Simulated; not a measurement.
# Bands of HfO₂ along high-symmetry lines

HfO₂ (space group P4₂/mnm, No. 136), a = 4.831 Å and c = 3.210 Å. The bands below were computed with PBEsol (a plane-wave cutoff of 600 eV and 4 × 4 × 6 k-points). Dots are the computed points. Zero is the top of the valence band.

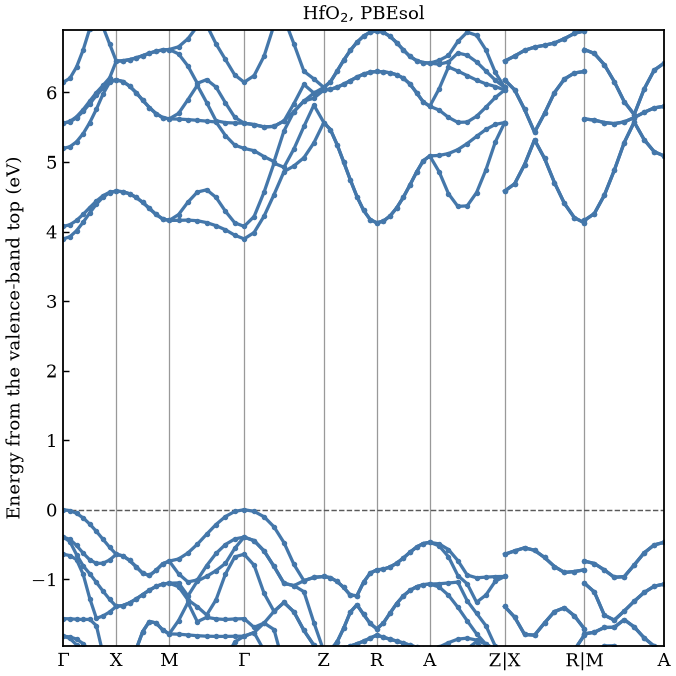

Both band edges lie at Γ on this path. The smallest gap on the path, 3.89 eV, is a vertical one to within 0.01 eV. Gaps from PBEsol tend to fall short of measured ones, often by a third or more. No spin–orbit coupling is included, which for Hf changes the bands noticeably. HfO₂ normally takes another structure (P2₁/c).

Run time: 23 s on 4 threads of Arm Neoverse N1, shared host (SCF, dense-mesh levels and bands, from a saved state, PBEsol, HfO2, 6 atoms, k-mesh 4×4×6, cutoff 600 eV, dense mesh 10×10×16). The earlier runs whose files it reads are not counted.
